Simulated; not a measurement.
**V_C (−2) in a 54-atom cell of SiC (F-43m)**

One charge state (−2) of a vacancy in SiC (F-43m), run in a cell of 54 host atoms with 1 C taken out.

Main program and level: unnamed code; plane-wave PAW DFT, r2SCAN; relaxation and single points of a defect supercell at fixed charge in a uniform background.

## Step 1: The starting structure

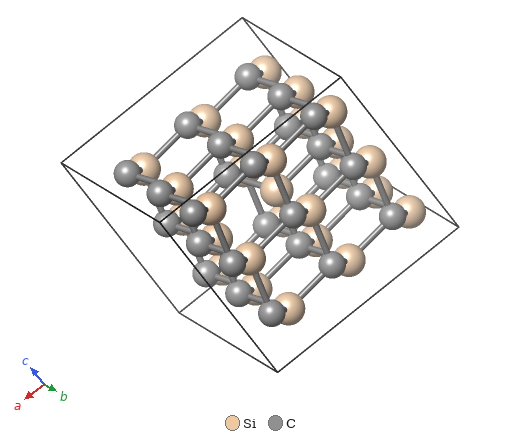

Start, viewed from a free direction; silicon light orange, carbon grey.

The cell holds 53 atoms: 27 Si and 26 C. Its edges and angles: a = 9.242 Å, b = 9.242 Å, c = 9.242 Å, α = 60.0°, β = 60.0°, γ = 60.0°. It derives from SiC (space group F-43m). Nearest the centre at fractional (0.417, 0.417, 0.417): Si28 at 1.89 Å, Si32 at 1.89 Å, Si44 at 1.89 Å, Si27 at 1.89 Å, C45 at 3.08 Å, C33 at 3.08 Å, C43 at 3.08 Å, C16 at 3.08 Å. The cell carries charge −2.

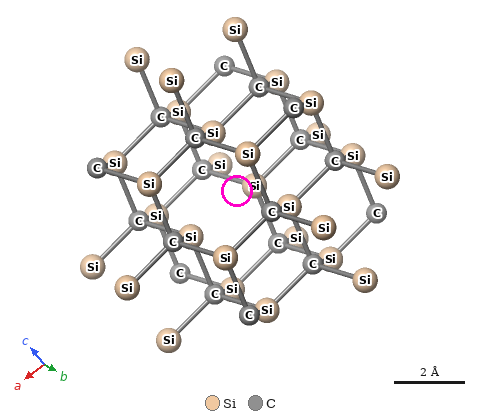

The atoms within 5 Å of the centre. A ring marks the centre wherever it is empty.

Screening for the image-charge correction: ε∞ = 7.06, ε0 = 10.43, computed on the host (DFPT, PBEsol, on the r2SCAN cell), and a cell off the functional's own equilibrium shifts the ionic part.

The cell's shortest repeat is 9.2 Å.

Spin is on, and the cell's moment is fixed at 2 μB.

## Step 2: Relaxing the atoms, r2SCAN

Each atom starts 0.05 Å or so off its site in a random direction: a symmetric start keeps its symmetry, and would miss off-centre moves and Jahn–Teller distortions. Forces are taken on a 2×2×2 shifted mesh. The cell holds 2 electrons more than the neutral one, with a uniform background that keeps it neutral on the whole. The moment is locked at 2 μB to get this spin state; other moments, where tried, are runs of their own.

The input, qm2_M2.relax/input.yaml:

```yaml
crystal:
  lattice:
    - [0.0, 6.53488873, 6.53488873]
    - [6.53488873, 0.0, 6.53488873]
    - [6.53488873, 6.53488873, 0.0]
  atoms:
    - { symbol: Si, position: [0.0, 0.0, 0.0] }
    - { symbol: C, position: [0.08333333, 0.08333333, 0.08333333] }
    - { symbol: Si, position: [0.0, 0.0, 0.33333333] }
    - { symbol: C, position: [0.08333333, 0.08333333, 0.41666667] }
    - { symbol: Si, position: [0.0, 0.0, 0.66666667] }
    - { symbol: C, position: [0.08333333, 0.08333333, 0.75] }
    - { symbol: Si, position: [0.0, 0.33333333, 0.0] }
    - { symbol: C, position: [0.08333333, 0.41666667, 0.08333333] }
    - { symbol: Si, position: [0.0, 0.33333333, 0.33333333] }
    - { symbol: C, position: [0.08333333, 0.41666667, 0.41666667] }
    - { symbol: Si, position: [0.0, 0.33333333, 0.66666667] }
    - { symbol: C, position: [0.08333333, 0.41666667, 0.75] }
    - { symbol: Si, position: [0.0, 0.66666667, 0.0] }
    - { symbol: C, position: [0.08333333, 0.75, 0.08333333] }
    - { symbol: Si, position: [0.0, 0.66666667, 0.33333333] }
    - { symbol: C, position: [0.08333333, 0.75, 0.41666667] }
    - { symbol: Si, position: [0.0, 0.66666667, 0.66666667] }
    - { symbol: C, position: [0.08333333, 0.75, 0.75] }
    - { symbol: Si, position: [0.33333333, 0.0, 0.0] }
    - { symbol: C, position: [0.41666667, 0.08333333, 0.08333333] }
    - { symbol: Si, position: [0.33333333, 0.0, 0.33333333] }
    - { symbol: C, position: [0.41666667, 0.08333333, 0.41666667] }
    - { symbol: Si, position: [0.33333333, 0.0, 0.66666667] }
    - { symbol: C, position: [0.41666667, 0.08333333, 0.75] }
    - { symbol: Si, position: [0.33333333, 0.33333333, 0.0] }
    - { symbol: C, position: [0.41666667, 0.41666667, 0.08333333] }
    - { symbol: Si, position: [0.33333333, 0.33333333, 0.33333333] }
    - { symbol: Si, position: [0.33333333, 0.33333333, 0.66666667] }
    - { symbol: C, position: [0.41666667, 0.41666667, 0.75] }
    - { symbol: Si, position: [0.33333333, 0.66666667, 0.0] }
    - { symbol: C, position: [0.41666667, 0.75, 0.08333333] }
    - { symbol: Si, position: [0.33333333, 0.66666667, 0.33333333] }
    - { symbol: C, position: [0.41666667, 0.75, 0.41666667] }
    - { symbol: Si, position: [0.33333333, 0.66666667, 0.66666667] }
    - { symbol: C, position: [0.41666667, 0.75, 0.75] }
    - { symbol: Si, position: [0.66666667, 0.0, 0.0] }
    - { symbol: C, position: [0.75, 0.08333333, 0.08333333] }
    - { symbol: Si, position: [0.66666667, 0.0, 0.33333333] }
    - { symbol: C, position: [0.75, 0.08333333, 0.41666667] }
    - { symbol: Si, position: [0.66666667, 0.0, 0.66666667] }
    - { symbol: C, position: [0.75, 0.08333333, 0.75] }
    - { symbol: Si, position: [0.66666667, 0.33333333, 0.0] }
    - { symbol: C, position: [0.75, 0.41666667, 0.08333333] }
    - { symbol: Si, position: [0.66666667, 0.33333333, 0.33333333] }
    - { symbol: C, position: [0.75, 0.41666667, 0.41666667] }
    - { symbol: Si, position: [0.66666667, 0.33333333, 0.66666667] }
    - { symbol: C, position: [0.75, 0.41666667, 0.75] }
    - { symbol: Si, position: [0.66666667, 0.66666667, 0.0] }
    - { symbol: C, position: [0.75, 0.75, 0.08333333] }
    - { symbol: Si, position: [0.66666667, 0.66666667, 0.33333333] }
    - { symbol: C, position: [0.75, 0.75, 0.41666667] }
    - { symbol: Si, position: [0.66666667, 0.66666667, 0.66666667] }
    - { symbol: C, position: [0.75, 0.75, 0.75] }
  host:
    repeats: [3, 3, 3]
    atoms:
      - { symbol: Si, position: [0.0, 0.0, 0.0] }
      - { symbol: C, position: [0.25, 0.25, 0.25] }
total_charge: -2
basis:
  ecutwfc: 500
  xc_grid: 2
hamiltonian:
  xc: r2scan
  pseudopotentials: { kind: paw, paw: { folder: soft_1 } }
kpoints:
  mp_grid: { grid: [2, 2, 2], shift: [0.5, 0.5, 0.5] }
magnetization:
  spin_polarized: true
  initial_magnetization: 2
  spin_locking: { lock_magnetization: hard }
scf:
  occupations: { method: fixed }
  max_iter: 100
output:
  forces: true
  charged_corrections:
    epsilon: 7.06
    static_epsilon: 10.43
    defect_position: [0.416667, 0.416667, 0.416667]
relax:
  f_tol: 0.02
  max_steps: 80
  random_displacement: { amplitude: 0.05, seed: 211 }
checkpoint:
  write: "../qm2_M2.relax.run"
  compress: false
  write_wavefunctions: true
  write_every: 100000
```

On the command line:

```bash
> dft run input.yaml --threads 4 --pin off --max-ram 7536MiB --backend cpu --events-out ev --progress --plain --runs-dir out
```

Numbers of over 12 decimals in the logs are rounded to 6 here.

Output:

```text
[... repeated set-up lines and file paths are left out, and long positions are rounded to six places ...]
Warning: This run holds its total moment fixed (magnetization.spin_locking.lock_magnetization: hard) and mixes its density by anderson or broyden (scf.mixing.algorithm, typed or taken by auto). [...]
Engine: dft, x86_64-unknown-linux-gnu
Pseudopotentials: kind: paw
Pseudopotential: Si, paw, valence charge 4, recommended cutoff 500 eV (meta_gga), soft_1/Si.paw
Pseudopotential: C, paw, valence charge 4, recommended cutoff 500 eV (meta_gga), soft_1/C.paw
Functional definition: r2SCAN
  parameter k0 = 0.174
  parameter k1 = 0.065
  parameter a1 = 4.9479
  exchange = r2scan_x(k0 = k0, k1 = k1, a1 = a1)
  correlation = r2scan_c
Crystal: 53 atoms, lattice volume = 558.142 Å³
Basis set: ecut = 500 eV, 14163 PW (Γ), exchange–correlation on 144×144×144 points (8 copies of the dense FFT grid, shifted against one another)
Bands: 161, of which v1, the nominal top of the filled ones, is band 107 counted from 1 (106 counted from 0)
Symmetry: 1 space group operations
k-points: 4 of 8 (time reversal used)
Non-local potential: Si, projectors of the file, l = 0: 2, l = 1: 2, l = 2: 1
Non-local potential: C, projectors of the file, l = 0: 2, l = 1: 2, l = 2: 1
PAW form: soft (Blöchl's): semilocal exchange-correlation on the pseudo side does not see the compensation charge
PAW frozen core: Si, regenerated for the run's functional (the file was generated under x = pbe(κ = 0.804, μ = 0.219515), c = pbe(β = 0.066725))
PAW frozen core: C, regenerated for the run's functional (the file was generated under x = pbe(κ = 0.804, μ = 0.219515), c = pbe(β = 0.066725))
PAW one-centre angular grid: Si, 302 points (default); XC on 160 Gauss nodes
PAW one-centre angular grid: C, 302 points (default); XC on 219 of its mesh's 2255 points in the sphere
Initial density: superposition of atomic densities (chi_scale 0.1, normalization cell)
Starting moments: Σ|m| = 2 μB on 53 of 53 sites
Initial wavefunctions: pseudopotential atomic-orbital guess
Functional: x = r2scan, c = r2scan; τ floored in thin density (d = 2e-4 eV/Å³)
SCF iter   1: F=—  HF=-23816.391054 eV  |F-HF|=—  |Δ(HF+E_count)|=         —  Δρ=6.93e-2 (↑6.74e-2 ↓6.93e-2)  dr2=1.30e2  dr2_τ=3.57e0  dr2_m=4.73e-2  M=2.000 μB ∫|m|=2.000 μB  β_m=1.20  ethr=3.10e-3  ⟨swp⟩=5.0  Hψ=4526  notcnv=0  defer=394
preconditioner: auto → Resta (q_TF=auto, 2.325 Å⁻¹)  ε∞=3.9  [insulator: Δε(μ)=0.145 eV  Ē_g=13.492 eV  n_scr=112 (ndim 8)  ℏωp=23.0 eV  f_vac=0.000  ε∞_Penn≈3.9]
spin=Collinear: Resta preconditioning applied to the charge; magnetization (m = ρ↑ − ρ↓) channel mixes plain (no charge-response kernel on spin).
SCF iter   2: F=—  HF=-23791.766780 eV  |F-HF|=—  |Δ(HF+E_count)|=    2.46e1  Δρ=4.00e-2 (↑4.00e-2 ↓3.98e-2)  dr2=4.23e1  dr2_τ=1.71e-1  dr2_m=8.52e-3  M=2.000 μB ∫|m|=2.070 μB  β_m=1.20  ethr=3.10e-3  ⟨swp⟩=3.0  Hψ=2284  notcnv=0  defer=405  κ⁻¹=1.0e0(r=1)
SCF iter   3: F=—  HF=-23783.887717 eV  |F-HF|=—  |Δ(HF+E_count)|=    7.88e0  Δρ=1.54e-2 (↑1.54e-2 ↓1.53e-2)  dr2=3.68e0  dr2_τ=1.59e-2  dr2_m=7.42e-4  M=2.000 μB ∫|m|=2.359 μB  β_m=1.20  ethr=3.10e-3  ⟨swp⟩=3.0  Hψ=2112  notcnv=0  defer=407  κ⁻¹=6.2e-2(r=2)
SCF iter   4: F=—  HF=-23784.210072 eV  |F-HF|=—  |Δ(HF+E_count)|=   3.22e-1  Δρ=1.01e-2 (↑1.01e-2 ↓1.01e-2)  dr2=1.33e0  dr2_τ=6.88e-3  dr2_m=2.44e-4  M=2.000 μB ∫|m|=2.473 μB  β_m=1.20  ethr=1.72e-3  ⟨swp⟩=2.9  Hψ=1874  notcnv=0  defer=414  κ⁻¹=4.0e-3(r=3)
SCF iter   5: F=—  HF=-23784.450171 eV  |F-HF|=—  |Δ(HF+E_count)|=   2.40e-1  Δρ=1.35e-3 (↑1.35e-3 ↓1.24e-3)  dr2=6.24e-2  dr2_τ=3.19e-4  dr2_m=3.33e-4  M=2.000 μB ∫|m|=2.513 μB  β_m=1.20  ethr=6.21e-4  ⟨swp⟩=3.5  Hψ=1797  notcnv=0  defer=409  κ⁻¹=7.7e-5(r=4)
SCF iter   6: F=—  HF=-23784.448879 eV  |F-HF|=—  |Δ(HF+E_count)|=   1.29e-3  Δρ=7.94e-4 (↑7.94e-4 ↓7.84e-4)  dr2=1.13e-2  dr2_τ=1.03e-4  dr2_m=1.13e-4  M=2.000 μB ∫|m|=2.491 μB  β_m=1.20  ethr=2.92e-5  ⟨swp⟩=3.0  Hψ=1696  notcnv=0  defer=416  κ⁻¹=7.0e-5(r=5)
SCF iter   7: F=—  HF=-23784.452706 eV  |F-HF|=—  |Δ(HF+E_count)|=   3.83e-3  Δρ=4.47e-4 (↑4.47e-4 ↓4.28e-4)  dr2=3.24e-3  dr2_τ=1.48e-5  dr2_m=3.14e-5  M=2.000 μB ∫|m|=2.500 μB  β_m=1.20  ethr=5.29e-6  ⟨swp⟩=3.0  Hψ=1868  notcnv=0  defer=416  κ⁻¹=8.6e-6(r=6)
SCF iter   8: F=—  HF=-23784.453267 eV  |F-HF|=—  |Δ(HF+E_count)|=   5.61e-4  Δρ=1.86e-4 (↑1.79e-4 ↓1.86e-4)  dr2=6.97e-4  dr2_τ=2.54e-6  dr2_m=4.13e-6  M=2.000 μB ∫|m|=2.516 μB  β_m=1.20  ethr=1.51e-6  ⟨swp⟩=2.4  Hψ=1768  notcnv=0  defer=416  κ⁻¹=1.9e-6(r=7)
SCF iter   9: F=—  HF=-23784.453462 eV  |F-HF|=—  |Δ(HF+E_count)|=   1.95e-4  Δρ=6.10e-5 (↑5.72e-5 ↓6.10e-5)  dr2=6.44e-5  dr2_τ=3.15e-7  dr2_m=8.99e-7  M=2.000 μB ∫|m|=2.520 μB  β_m=1.20  ethr=3.26e-7  ⟨swp⟩=2.5  Hψ=1665  notcnv=0  defer=416  κ⁻¹=5.9e-7(r=8)
SCF iter  10: F=—  HF=-23784.453491 eV  |F-HF|=—  |Δ(HF+E_count)|=   2.97e-5  Δρ=1.88e-5 (↑1.88e-5 ↓1.87e-5)  dr2=5.87e-6  dr2_τ=2.94e-8  dr2_m=2.40e-7  M=2.000 μB ∫|m|=2.517 μB  β_m=1.20  ethr=4.67e-9  ⟨swp⟩=3.0  Hψ=4486  notcnv=0  κ⁻¹=1.9e-7(r=8)
SCF iter  11: F=-23784.453491 eV  HF=-23784.453492 eV  |F-HF|=6.82e-7  |Δ(HF+E_count)|=   1.60e-7  Δρ=1.07e-5 (↑1.07e-5 ↓1.05e-5)  dr2=1.67e-6  dr2_τ=1.09e-8  dr2_m=3.91e-8  M=2.000 μB ∫|m|=2.516 μB  ethr=2.74e-9  ⟨swp⟩=4.0  Hψ=3158  notcnv=0
SCF 1 converged in 11 iterations: F = -23784.453491 eV  dr2 = 1.67e-6
  greatest PAW one-centre occupation: 0.670 electrons in one spin orbital (limit 2), on the C atom at site 44 (counted from 0), in its partial waves of l = 0
relax step   1: F+E_penalty+E_count = -23784.45349087 eV  Δ(F+E_penalty+E_count) = +0.000e0 eV  max|allowed force component| = 2.013e0 eV/Å  Δτ_max = 0.0000 Å  (11 SCF iters, dr2 threshold 1.00e-5 eV, accepted)
[... the SCF cycles and remarks between the steps are left out from here to the last step ...]
relax step   2: F+E_penalty+E_count = -23785.85072773 eV  Δ(F+E_penalty+E_count) = -1.397e0 eV  max|allowed force component| = 1.285e0 eV/Å  Δτ_max = 0.0752 Å  (7 SCF iters, dr2 threshold 1.00e-4 eV, accepted)
relax step   3: F+E_penalty+E_count = -23786.38249068 eV  Δ(F+E_penalty+E_count) = -5.318e-1 eV  max|allowed force component| = 3.146e-1 eV/Å  Δτ_max = 0.0674 Å  (8 SCF iters, dr2 threshold 1.00e-4 eV, accepted)
relax step   4: F+E_penalty+E_count = -23786.42613321 eV  Δ(F+E_penalty+E_count) = -4.364e-2 eV  max|allowed force component| = 1.725e-1 eV/Å  Δτ_max = 0.0345 Å  (9 SCF iters, dr2 threshold 6.18e-6 eV, accepted)
[...]
SCF iter   2: F=—  HF=-23786.498842 eV  |F-HF|=—  |Δ(HF+E_count)|=   2.50e-5  Δρ=8.29e-5 (↑8.02e-5 ↓8.29e-5)  dr2=1.63e-4  dr2_τ=1.95e-7  dr2_m=1.02e-7  M=2.000 μB ∫|m|=2.097 μB  β_m=1.20  ethr=1.79e-7  ⟨swp⟩=2.5  Hψ=1999  notcnv=0  defer=412  κ⁻¹=1.0e0(r=1)
SCF iter   3: F=—  HF=-23786.498824 eV  |F-HF|=—  |Δ(HF+E_count)|=   1.81e-5  Δρ=3.80e-5 (↑3.78e-5 ↓3.80e-5)  dr2=2.93e-5  dr2_τ=6.51e-8  dr2_m=4.24e-8  M=2.000 μB ∫|m|=2.097 μB  β_m=1.20  ethr=7.63e-8  ⟨swp⟩=2.6  Hψ=1493  notcnv=0  defer=376  κ⁻¹=1.5e-1(r=2)
SCF iter   4: F=—  HF=-23786.498595 eV  |F-HF|=—  |Δ(HF+E_count)|=   2.29e-4  Δρ=1.73e-5 (↑1.73e-5 ↓1.72e-5)  dr2=7.69e-6  dr2_τ=1.51e-8  dr2_m=9.15e-9  M=2.000 μB ∫|m|=2.097 μB  β_m=1.20  ethr=1.37e-8  ⟨swp⟩=2.2  Hψ=1600  notcnv=0  defer=376  κ⁻¹=9.0e-3(r=3)
SCF iter   5: F=—  HF=-23786.498595 eV  |F-HF|=—  |Δ(HF+E_count)|=   7.29e-8  Δρ=5.26e-6 (↑4.87e-6 ↓5.26e-6)  dr2=4.25e-7  dr2_τ=2.22e-9  dr2_m=2.00e-8  M=2.000 μB ∫|m|=2.097 μB  β_m=1.20  ethr=3.59e-9  ⟨swp⟩=2.0  Hψ=1582  notcnv=0  defer=376  κ⁻¹=6.3e-4(r=4)
SCF iter   6: F=—  HF=-23786.498595 eV  |F-HF|=—  |Δ(HF+E_count)|=   2.22e-7  Δρ=2.72e-6 (↑2.72e-6 ↓2.64e-6)  dr2=1.59e-7  dr2_τ=5.01e-10  dr2_m=7.80e-10  M=2.000 μB ∫|m|=2.097 μB  β_m=1.20  ethr=4.67e-11  ⟨swp⟩=5.0  Hψ=4013  notcnv=0  κ⁻¹=2.5e-4(r=5)
SCF iter   7: F=—  HF=-23786.498595 eV  |F-HF|=—  |Δ(HF+E_count)|=   8.43e-9  Δρ=1.21e-6 (↑1.15e-6 ↓1.21e-6)  dr2=2.22e-8  dr2_τ=1.51e-10  dr2_m=1.47e-9  M=2.000 μB ∫|m|=2.097 μB  β_m=1.20  ethr=4.67e-11  ⟨swp⟩=4.0  Hψ=3680  notcnv=0  κ⁻¹=1.2e-4(r=6)
SCF iter   8: F=-23786.498595 eV  HF=-23786.498595 eV  |F-HF|=1.04e-9  |Δ(HF+E_count)|=   2.09e-8  Δρ=5.06e-7 (↑5.06e-7 ↓4.53e-7)  dr2=4.19e-9  dr2_τ=1.99e-11  dr2_m=1.49e-10  M=2.000 μB ∫|m|=2.097 μB  ethr=1.04e-11  ⟨swp⟩=4.0  Hψ=3329  notcnv=0
SCF 13 converged in 8 iterations: F = -23786.498595 eV  dr2 = 4.19e-9
relax step  13: F+E_penalty+E_count = -23786.49859501 eV  Δ(F+E_penalty+E_count) = -4.998e-4 eV  max|allowed force component| = 1.193e-2 eV/Å  Δτ_max = 0.0032 Å  (8 SCF iters, accepted)
NSCF: frozen V_eff on 4 k-points
the band table was solved once a step of the walk had ended and its energy, with any forces and stress, was formed, with the checks that follow a solve (7557 applications of the Hamiltonian). They found nothing against the state; [...]
iter 1 solved again at ethr=1.96e-12 eV; its pass at ethr=3.10e-3 eV (dr2=4.20e-9 eV) is discarded
SCF iter   1: F=—  HF=-23786.498595 eV  |F-HF|=—  |Δ(HF+E_count)|=         —  Δρ=5.06e-7 (↑5.06e-7 ↓4.53e-7)  dr2=4.20e-9  dr2_τ=2.00e-11  dr2_m=1.50e-10  M=2.000 μB ∫|m|=2.097 μB  β_m=1.20  ethr=1.96e-12  ⟨swp⟩=2.5  Hψ=4492  notcnv=0
SCF iter   2: F=-23786.498595 eV  HF=-23786.498595 eV  |F-HF|=6.08e-10  |Δ(HF+E_count)|=   1.39e-9  Δρ=3.53e-7 (↑3.53e-7 ↓3.31e-7)  dr2=2.28e-9  dr2_τ=9.37e-12  dr2_m=1.73e-11  M=2.000 μB ∫|m|=2.097 μB  ethr=1.96e-12  ⟨swp⟩=3.0  Hψ=2294  notcnv=0
SCF 14 converged in 2 iterations: F = -23786.498595 eV  dr2 = 2.28e-9
NSCF: frozen V_eff on 4 k-points
the band table was solved once a step of the walk had ended and its energy, with any forces and stress, was formed, with the checks that follow a solve (4801 applications of the Hamiltonian). They found nothing against the state; [...]
SCF converged after 2 iterations
Stability not checked: this state was not tested for a lower state beside it, because the mixer in use, unlike msr1, does not test its closes by its own steps (another_mixer; see scf.mixing.algorithm and scf.lower_state_search)
Magnetization: 2.0000 μB (108.0000 up, 106.0000 down)
Absolute magnetization: 2.1002 μB (∫|ρ↑−ρ↓|, with the PAW one-centre terms)
Spin contamination: 0.0231 ħ² per cell (⟨S²⟩ above its minimum at these occupations)
Per-site moments (μB) at R_I (Å): [(0.000398071, 0.777919), (-0.000777454, 0.777919), (0.00408794, 0.770029), [... 50 left out ...]
Free energy (F): -23786.498595 eV
Harris-Foulkes:  -23786.498595 eV  (|F-HF|=6.08e-10)
Internal energy: -23786.498595 eV  (E = F + TS)
E sigma→0 (E₀):  -23786.498595 eV
Fermi energy:    11.366490 (↑ 11.372454, ↓ 11.199405) eV
--- Per-component energies (eV) ---
  E_band       = 674.377096
  E_kinetic    = 3544.597769
  E_local      = -2543.243375  (includes V_loc(G=0)·N_el)
  E_nonlocal   = 1171.132508
  E_hartree    = 870.828212
  E_xc         = -2708.178009
  E_vxc        = -3140.248808  (∫ρ·V_xc dr)
  E_paw        = -16636.726296  (= ΣΔE_a)
  E_vpaw       = -245.776712  (= ΣTr[D̂ρ^β])
  E_aug_tail   = 0.000397  (compensation charges beyond the density's cutoff)
  E_vtau       = 146.258988  (kinetic-family band-sum trace: ∫τ·v_τ [+ j·A + Jᵃ·Aᵃ] dr)
  E_ewald      = -7482.201985
  E_core_change = -2.707815  (= ΣΔE_core)
  E_smearing   = -0.000000  (= −TS)
  E_closure    = 0.000000  (closes the sum)
  E_deformation_potential = -35.718112  (in the stress; not in F)
  Σ components = -23786.498595   (vs F -23786.498595, Δ=0.00e0)
--- Forces (eV/Å), atoms counted from 1 ---
  atom   1  Si    -0.00293065    -0.00414480    -0.00457440
  atom   2  C      0.00088829    -0.00066378     0.00024718
  [... 9 atoms left out ...]
  atom  12  C      0.00331493    -0.00058151    -0.00127741
  [... 3 atoms left out ...]
  atom  16  C      0.00327896    -0.00190957    -0.00111071
  [... 10 atoms left out ...]
  atom  27  Si     0.00183829    -0.01196487    -0.00872279
  atom  28  Si    -0.00321451    -0.00114510     0.00580859
  atom  29  C      0.00161320     0.00095137     0.00203372
  [... 2 atoms left out ...]
  atom  32  Si    -0.00356802     0.00421901    -0.00143884
  atom  33  C      0.00182839     0.00210506     0.00120085
  [... 5 atoms left out ...]
  atom  39  C     -0.00196862    -0.00002328     0.00048065
  [... 4 atoms left out ...]
  atom  44  Si     0.00927500     0.00629195     0.00605448
  atom  45  C      0.00114213     0.00063730     0.00133225
  [... 8 atoms left out ...]
  max |Σ_I F_I| component: 2.58e-3 eV/Å
--- Charged-cell corrections in eV (Makov–Payne, q = -2.000 e, ε = 10.430) ---
  F (periodic)     = -23786.498595  (uncorrected; the corrections below are reported, never added to it)
  E_corr1          = +0.968625  (monopole, q²α_M/2εL)
  F Makov-Payne    = -23785.529970  (F + E_corr1; no measured alignment; for a localised charge, not one spread in a band: unchecked)
  no potential alignment in this run, which stands beside a crystal: run the host's input off dft write-host-input, and read the two finished runs by dft place-levels (neither reads a slab, a wire or a sheet, whose cell leaves a vacuum)
--- Band table (eV; the first three rows and the last of 8) ---
  k-point 0 ↑: bands = ["-6.8218", "-5.7330", "-5.0763", "-5.0666", [... 153 left out ...] "17.7353", "17.7471", "18.0492", "18.2047"]
  k-point 1 ↑: bands = ["-6.4674", "-6.0773", "-5.7351", "-5.3951", [... 153 left out ...] "17.7694", "17.8322", "17.8619", "18.0176"]
  [... further k-points left out ...]
--- Relaxed structure (13 steps of the walk, 12 accepted, 0 SCFs on fresh bases) ---
  F+E_penalty+E_count = -23786.49859501 eV   max|allowed force component| = 1.193e-2 eV/Å
  atoms:
    - { symbol: Si, position: [0.000854, 0.000221, 0.000127] }
    - { symbol: C, position: [0.083768, 0.083723, 0.083631] }
    [... 9 atoms left out ...]
    - { symbol: C, position: [0.080268, 0.418305, 0.752138] }
    [... 3 atoms left out ...]
    - { symbol: C, position: [0.080267, 0.752232, 0.418216] }
    [... 10 atoms left out ...]
    - { symbol: Si, position: [0.355681, 0.336120, 0.336056] }
    - { symbol: Si, position: [0.333957, 0.348099, 0.648519] }
    - { symbol: C, position: [0.416080, 0.417773, 0.751773] }
    [... 2 atoms left out ...]
    - { symbol: Si, position: [0.333957, 0.648609, 0.348015] }
    - { symbol: C, position: [0.416081, 0.751866, 0.417677] }
    [... 5 atoms left out ...]
    - { symbol: C, position: [0.752526, 0.079530, 0.417054] }
    [... 4 atoms left out ...]
    - { symbol: Si, position: [0.645776, 0.333020, 0.332929] }
    - { symbol: C, position: [0.747174, 0.415289, 0.415195] }
    [... 8 atoms left out ...]
```

Elapsed: 15 min, on 4 threads of Intel Xeon Platinum 8175M at 2.50GHz (Skylake/Cascade Lake), shared host; peak memory 3.3 GiB.

(Part 1 of 2 ends here.)

[Logs are printed without paths, hosts, clocks, repeated set-up lines and the standing remarks that a program may print on its own settings, such as how far it seeks lower states.]

[Hosts, paths, dates, database ids (printed as entryN), source tags and the programs' standing remarks are cut or masked in the printed files.]

[A defect's name tells the site on which it was built; relaxed atoms can leave that site.]

[For some hosts the program warned that the k-mesh of the response run may be too coarse for force constants and the static dielectric constant; such warnings are not shown here.]
